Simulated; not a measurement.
# Optical absorption of GaN by PBE, LDA and r²SCAN

GaN (space group F4̄3m, No. 216), a = 4.507 Å. The same cell was run with PBE, LDA and r²SCAN on 14 × 14 × 14 k-points with the bands interpolated in between, for independent particles. The plot shows ε₂.

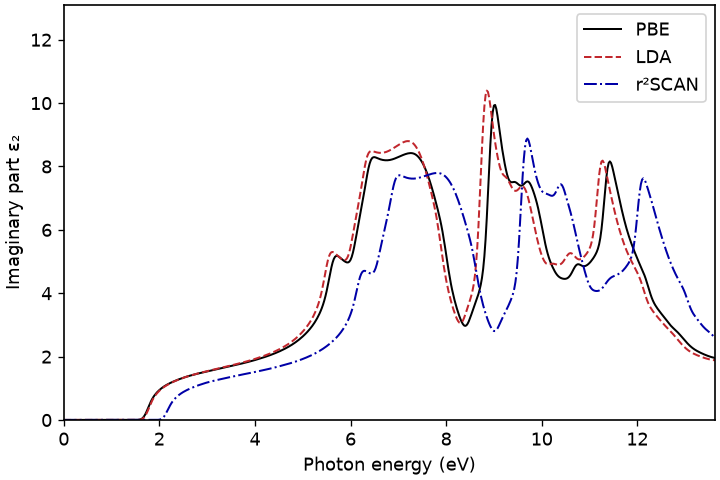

```
functional  smallest vertical gap (eV)    ε∞
       PBE                        1.72  6.09
       LDA                        1.74  6.19
    r²SCAN                        2.13  5.47
```

r²SCAN opens the widest vertical gap, 2.13 eV, 0.41 eV more than PBE, and has the lowest ε∞. Moved up by 0.70 eV, the curve of PBE stays within 12 % of the tallest peak from that of r²SCAN. Excitons are missing, so measured absorption is stronger near its onset. Local fields are left out. All of these functionals as a rule give too small a gap.

Unless a measurement is named, the values are calculated.

Measured cost of the runs behind these results (SCF, optical response and bands, GaN, 2 atoms, k-mesh 9×9×9, dense mesh 14×14×14), all on 4 threads of Arm Neoverse V1, shared host:

| level | cutoff | wall time |
| --- | --- | --- |
| LDA | 420 eV | 5.4 s |
| r2SCAN | 500 eV | 8.5 s |
| PBE | 420 eV | 5.4 s |
